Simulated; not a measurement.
# BiTeI: crystal structure

BiTeI in the trigonal space group P3m1, with a = 4.336 Å and c = 6.878 Å. This is the relaxed structure, by PBEsol.

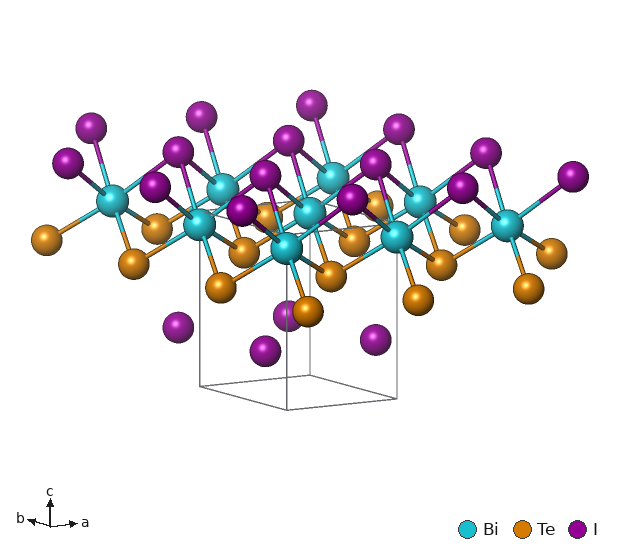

The frame is the conventional cell. Atoms beyond the cell are drawn where they complete the neighbours of those inside.

## Exercises

1. By how many I or Te atoms is Bi surrounded, and in which shape?
2. And seen from Te: to which atoms is it bound?
3. And seen from I: to which atoms is it bound?

## Answers

1. Three Te and three I, at the corners of a distorted octahedron, three at 3.03 Å and three at 3.25 Å.
2. To three Bi.
3. To three Bi.

The run (cell relaxation, PBEsol, BiTeI, 3 atoms, k-mesh 9×9×4, cutoff 420 eV) took 26 s on 8 threads of Arm Neoverse N1, shared host.
